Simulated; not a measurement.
# Cl2GeH4Sn: one molecule under many settings, part 2 of 2

Gaussian basis; the settings change from run to run.

## Step 7: wB97X/x2c-TZVPPall

This run has a grid of angular degree 47, the search for lower states set to light.

Input file in.yaml:

```yaml
crystal:
  periodic: [false, false, false]
  atoms:
    - {symbol: Cl, position_ang: [1.469564, -1.578155, 1.903657]}
    - {symbol: Sn, position_ang: [1.163144, 0.072726, 0.286910]}
    - {symbol: Cl, position_ang: [2.292974, -0.685019, -1.606035]}
    - {symbol: Ge, position_ang: [-1.366920, 0.165743, -0.288308]}
    - {symbol: H, position_ang: [2.031576, 1.431138, 0.836442]}
    - {symbol: H, position_ang: [-2.142107, 0.587459, 0.965541]}
    - {symbol: H, position_ang: [-1.574904, 1.185887, -1.413959]}
    - {symbol: H, position_ang: [-1.781228, -1.236879, -0.740049]}
basis:
  gaussian: {orbitals: x2c-TZVPPall, final_grid: {core_spheres: 20, valence_spheres: 16, degree: 47}}
hamiltonian: {xc: {name: wB97X}}
scf: {lower_state_search: light}
output: {forces: true}
```

The run is started by

```
> dft run in.yaml --threads 4 --pin off --events-out ev --progress --plain --max-ram 10444MiB
```

Output, shortened:

```text
Functional definition: wB97X
  name "wB97X"
  cite "Chai & Head-Gordon, J. Chem. Phys. 128, 084106 (2008) doi:10.1063/1.2834918"
  cite "Becke, J. Chem. Phys. 107, 8554 (1997) doi:10.1063/1.475007"
[...]
  # The coefficients of nought are those of the uniform gas.
[...]
      + exact_x_lr(omega)
[...]
      + integral(e_c_pw_opposite_spin*poly(b97_u_opposite, 1, cos1, cos2, cos3, cos4))
1874 factors; their error is unknown
315 factors; integrals over basis functions are off by at most 1.5e-5 eV
[...]
mean field -250385.92391529 eV, -9201.5129862120 hartree, gradient 2.8e-5 eV, S^2 0.000000; 0 other end points of the search recorded, 0 dependent functions left out
[...]
reference -250385.92387822 eV, -9201.5129848499 hartree; 60, 60 occupied and 188, 188 virtual orbitals, 1874 factors
Total energy: -250385.92387822 eV, -9201.5129848499 hartree
Relativity: scalar
Atom 0 at     1.469564    -1.578155     1.903657 Å, force    -0.003596     0.020142    -0.023390 eV/Å
Atom 1 at     1.163144     0.072726     0.286910 Å, force    -0.008832    -0.008120    -0.005496 eV/Å
Atom 2 at     2.292974    -0.685019    -1.606035 Å, force    -0.014015     0.007434     0.026898 eV/Å
Atom 3 at    -1.366920     0.165743    -0.288308 Å, force    -0.067891     0.017343    -0.012689 eV/Å
Atom 4 at     2.031576     1.431138     0.836442 Å, force    -0.033459    -0.028971    -0.014914 eV/Å
Atom 5 at    -2.142107     0.587459     0.965541 Å, force     0.079309    -0.052895    -0.157966 eV/Å
Atom 6 at    -1.574904     1.185887    -1.413959 Å, force     0.008046    -0.126305     0.134424 eV/Å
Atom 7 at    -1.781228    -1.236879    -0.740049 Å, force     0.040437     0.171371     0.053132 eV/Å
Dipole moment:    -0.528379     0.488911     0.000811 e Å
```

It took 6.5 s on 4 threads of Intel Xeon 6975P-C, shared host; peak memory 1.3 GiB.

Largest force 0.185 eV/Å, dipole 3.46 D.

## Step 8: SVWN5/STO-3G

Options: atoms shaken by 0.15 Å, finite nuclei, a point charge of 0.50 e beside it, the search for lower states set to light.

Input file in.yaml:

```yaml
crystal:
  periodic: [false, false, false]
  atoms:
    - {symbol: Cl, position_ang: [1.834929, -1.757387, 1.977207]}
    - {symbol: Sn, position_ang: [1.177616, 0.240258, 0.201216]}
    - {symbol: Cl, position_ang: [2.304594, -0.659651, -1.499197]}
    - {symbol: Ge, position_ang: [-1.280581, 0.285112, -0.205754]}
    - {symbol: H, position_ang: [2.377293, 1.395512, 0.920700]}
    - {symbol: H, position_ang: [-2.206472, 0.354441, 0.958324]}
    - {symbol: H, position_ang: [-1.412641, 0.961462, -1.389966]}
    - {symbol: H, position_ang: [-1.775759, -1.343001, -1.196066]}
basis:
  gaussian: {orbitals: STO-3G, nuclear_model: gaussian, point_charges: [{charge: 0.50, position_ang: [6.473, 0.185, -0.826]}]}
hamiltonian: {xc: {name: SVWN5}}
scf: {lower_state_search: light}
output: {forces: true}
```

The command is unchanged.

Output, shortened:

```text
Functional definition: SVWN5
  name "SVWN5"
  cite "Dirac, Proc. Camb. Phil. Soc. 26, 376 (1930) doi:10.1017/S0305004100016108"
  cite "Slater, Phys. Rev. 81, 385 (1951) doi:10.1103/PhysRev.81.385"
  cite "Vosko, Wilk & Nusair, Can. J. Phys. 58, 1200 (1980) doi:10.1139/p80-159"
[...]
788 factors; integrals over basis functions are off by at most 2.8e-5 eV
[...]
mean field -242697.80087696 eV, -8918.9796757504 hartree, gradient 3.2e-5 eV, S^2 0.000000; 0 other end points of the search recorded, 0 dependent functions left out
[...]
reference -242697.80089977 eV, -8918.9796765885 hartree; 60, 60 occupied and 7, 7 virtual orbitals, 788 factors
Total energy: -242697.80089977 eV, -8918.9796765885 hartree
Atom 0 at     1.834929    -1.757387     1.977207 Å, force    -0.893337     2.305572    -1.958330 eV/Å
Atom 1 at     1.177616     0.240258     0.201216 Å, force     0.661739    -1.167766     4.025229 eV/Å
Atom 2 at     2.304594    -0.659651    -1.499197 Å, force     0.633566    -0.304224    -1.190365 eV/Å
Atom 3 at    -1.280581     0.285112    -0.205754 Å, force    -1.012108    -3.729813    -1.329665 eV/Å
Atom 4 at     2.377293     1.395512     0.920700 Å, force    -1.789402    -1.104573    -1.005258 eV/Å
Atom 5 at    -2.206472     0.354441     0.958324 Å, force     1.343622     0.058211    -1.736851 eV/Å
Atom 6 at    -1.412641     0.961462    -1.389966 Å, force    -0.249146     0.546888     0.540969 eV/Å
Atom 7 at    -1.775759    -1.343001    -1.196066 Å, force     1.334470     3.445336     2.658071 eV/Å
Dipole moment:    -0.882359     0.954089    -0.236067 e Å
```

It took 0.55 s on 4 threads of Intel Xeon 6975P-C, shared host.

Largest force 4.552 eV/Å, dipole 6.34 D.

## Step 9: revPBE/def2-mTZVP

Options: D3(BJ) dispersion, high accuracy, the search for lower states set to full.

Input file in.yaml:

```yaml
crystal:
  periodic: [false, false, false]
  atoms:
    - {symbol: Cl, position_ang: [1.469564, -1.578155, 1.903657]}
    - {symbol: Sn, position_ang: [1.163144, 0.072726, 0.286910]}
    - {symbol: Cl, position_ang: [2.292974, -0.685019, -1.606035]}
    - {symbol: Ge, position_ang: [-1.366920, 0.165743, -0.288308]}
    - {symbol: H, position_ang: [2.031576, 1.431138, 0.836442]}
    - {symbol: H, position_ang: [-2.142107, 0.587459, 0.965541]}
    - {symbol: H, position_ang: [-1.574904, 1.185887, -1.413959]}
    - {symbol: H, position_ang: [-1.781228, -1.236879, -0.740049]}
basis:
  gaussian: {orbitals: def2-mTZVP}
hamiltonian: {xc: {name: revPBE}, dispersion: d3bj}
accuracy: high
scf: {lower_state_search: full}
```

Launched as before.

Output:

```text
Functional definition: revPBE
  name "revPBE"
  cite "Zhang & Yang, Phys. Rev. Lett. 80, 890 (1998) doi:10.1103/PhysRevLett.80.890"
  cite "Perdew, Burke & Ernzerhof, Phys. Rev. Lett. 77, 3865 (1996) doi:10.1103/PhysRevLett.77.3865"
  parameter kappa = 1.245
  parameter beta = 0.06672455060314922
  exchange = pbe_x(kappa = kappa, mu = beta*pi^2/3)
  correlation = pbe_c(beta = beta)
2520 factors; integrals over basis functions are off by at most 1.3e-8 eV
mean field evaluation 1: about -87453.4581 eV, gradient 3.2e1 eV
mean field evaluation 2: about -87453.4571 eV, gradient 3.2e1 eV
mean field evaluation 4: about -87455.1107 eV, gradient 7.0e0 eV
mean field evaluation 8: about -87455.2783 eV, gradient 1.3e-1 eV
mean field evaluation 16: about -87455.2783 eV, gradient 2.6e-6 eV
mean field -87455.27833813 eV, -3213.9221996096 hartree, gradient 9.8e-8 eV, S^2 0.000000; 0 other end points of the search recorded, 0 dependent functions left out
reference -87455.27834391 eV, -3213.9221998220 hartree; 46, 46 occupied and 82, 82 virtual orbitals, 2520 factors
Total energy: -87455.76942209 eV, -3213.9402466122 hartree
```

Run time: 2.2 s. Hardware: 4 threads of Intel Xeon 6975P-C, shared host.

## Step 10: wPBEh/def2-TZVP

Options: atoms shaken by 0.08 Å, finite nuclei, a point charge of 1.00 e beside it, the search for lower states set to light.

Input file in.yaml:

```yaml
crystal:
  periodic: [false, false, false]
  atoms:
    - {symbol: Cl, position_ang: [1.452590, -1.629883, 1.869382]}
    - {symbol: Sn, position_ang: [1.200963, 0.120969, 0.376606]}
    - {symbol: Cl, position_ang: [2.250275, -0.647706, -1.559179]}
    - {symbol: Ge, position_ang: [-1.333146, 0.140066, -0.372446]}
    - {symbol: H, position_ang: [2.097499, 1.490321, 0.934856]}
    - {symbol: H, position_ang: [-2.208088, 0.619625, 0.995777]}
    - {symbol: H, position_ang: [-1.456335, 1.323268, -1.359713]}
    - {symbol: H, position_ang: [-1.815253, -1.331664, -0.764620]}
basis:
  gaussian: {orbitals: def2-TZVP, nuclear_model: gaussian, point_charges: [{charge: 1.00, position_ang: [5.383, -0.786, -0.809]}]}
hamiltonian: {xc: {name: wPBEh}}
scf: {lower_state_search: light}
```

Same command.

Output, shortened:

```text
Functional definition: wPBEh
  name "wPBEh"
  cite "Heyd, Scuseria & Ernzerhof, J. Chem. Phys. 118, 8207 (2003) doi:10.1063/1.1564060"
  cite "Krukau, Vydrov, Izmaylov & Scuseria, J. Chem. Phys. 125, 224106 (2006) doi:10.1063/1.2404663"
  cite "Heyd & Scuseria, J. Chem. Phys. 120, 7274 (2004) doi:10.1063/1.1668634"
  cite "Ernzerhof & Perdew, J. Chem. Phys. 109, 3313 (1998) doi:10.1063/1.476928"
  cite "Perdew, Burke & Ernzerhof, Phys. Rev. Lett. 77, 3865 (1996) doi:10.1103/PhysRevLett.77.3865"
  parent pbe
[...]
1574 factors; their error is unknown
91 factors; integrals over basis functions are off by at most 4.7e-7 eV
[...]
mean field -87449.29329877 eV, -3213.7022534700 hartree, gradient 6.1e-5 eV, S^2 0.000000; 0 other end points of the search recorded, 0 dependent functions left out
reference -87449.29334935 eV, -3213.7022553287 hartree; 46, 46 occupied and 150, 150 virtual orbitals, 1574 factors
Total energy: -87449.29334935 eV, -3213.7022553287 hartree
```

Wall time 1.6 s (4 threads of Intel Xeon 6975P-C, shared host); peak memory 0.6 GiB.

## Step 11: The runs in one table

```csv
level,charge,multiplicity,geometry,functions,energy (eV),time
B97/def2-SVPD,0,1,relaxed,156,-87442.691,8 s
LC-wPBE/def2-TZVPD,0,1,shaken,238,-87449.812,2.8 s
CAM-B3LYP/def2-TZVPP,0,1,"relaxed, point charge",238,-87467.794,9 s
RPBE/ANO-RCC-VTZP,0,1,relaxed,235,-250371.330,4.6 s
PBEsol/ANO-RCC-VTZP,0,1,shaken,235,-250186.829,4.6 s
wB97X/x2c-TZVPPall,0,1,relaxed,248,-250385.924,6.5 s
SVWN5/STO-3G,0,1,"shaken, point charge",67,-242697.801,0.55 s
revPBE/def2-mTZVP,0,1,relaxed,128,-87455.769,2.2 s
wPBEh/def2-TZVP,0,1,"shaken, point charge",196,-87449.293,1.6 s
```

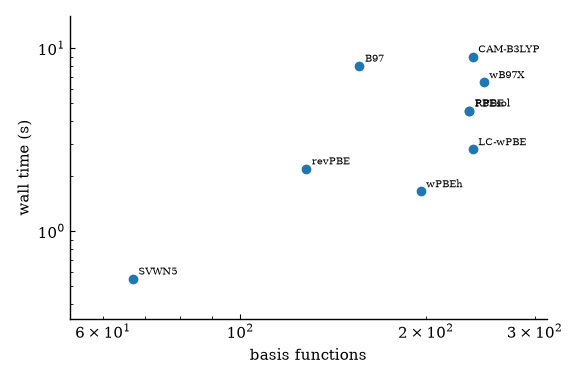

Wall time against the number of basis functions (shared host).

## Step 12: Results

What follows sums up all 2 parts.

```
                                         quantity                      value
                                             runs                          9
                                         quickest       SVWN5/STO-3G, 0.55 s
                                          slowest  CAM-B3LYP/def2-TZVPP, 9 s
spread of total energies, same state and geometry                162943.2 eV
                  dipole, same state and geometry             3.30 to 3.56 D
```

Run time spans a factor of 16, from SVWN5/STO-3G to CAM-B3LYP/def2-TZVPP. The jobs differ in tasks and options as well as level. Total energies at one charge and spin differ by 162943 eV between levels, so only differences within one level mean anything. Some of these runs are scalar-relativistic and others not, which shifts the totals of all-electron atoms past neon by several eV an atom and more; core potentials, where a basis has them, take the core out of the total altogether. At the PBE0-D4/def2-TZVP geometry and in the same state, the sound runs without point charges leave forces up to 0.86 eV/Å (B97/def2-SVPD), against 3.9 eV/Å where the atoms were moved. At that geometry and state the dipole changes by 8 % between the lowest and highest value.
